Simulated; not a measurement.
# The band structure of GaSe

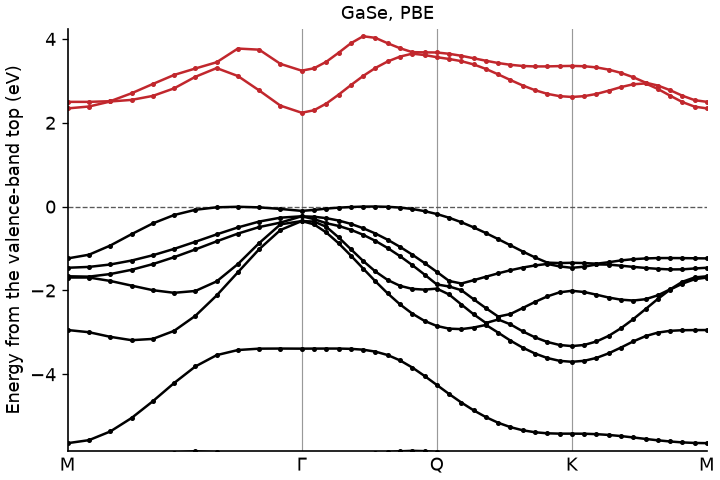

A single layer of GaSe with a hexagonal cell, 4.9 Å from its lowest to its highest nuclei, with a = 3.742 Å in the plane. The plot shows bands taken from a PBE calculation by the program (a plane-wave cutoff of 3600 eV and 12 × 12 × 1 k-points). Dots are the computed points. Zero is the top of the valence band.

Along this path the valence-band top lies between Q and Γ (about 45 % of the way from Q) and the conduction-band bottom at Γ. That makes an indirect gap of 2.24 eV. Vertical transitions start at 2.34 eV, at Γ. Another maximum, between Γ and M (about 27 % of the way from Γ), lies only 6 meV lower. The uppermost set of filled bands, six in number, spans 5.6 eV on these lines. PBE as a rule gives too small a gap, so the measured one is probably larger. Spin–orbit coupling isn't included.

| point | highest filled (eV) | lowest empty (eV) | difference (eV) |
| --- | --- | --- | --- |
| M | −1.24 | 2.34 | 3.58 |
| Γ | −0.10 | 2.24 | 2.34 |
| Q | −0.18 | 3.56 | 3.74 |
| K | −1.34 | 2.61 | 3.96 |

Measured cost: 3.4 min on 4 threads of Arm Neoverse V2, shared host (SCF, fields at the nuclei and bands, PBE, GaSe, 4 atoms, k-mesh 12×12×1, cutoff 3600 eV).
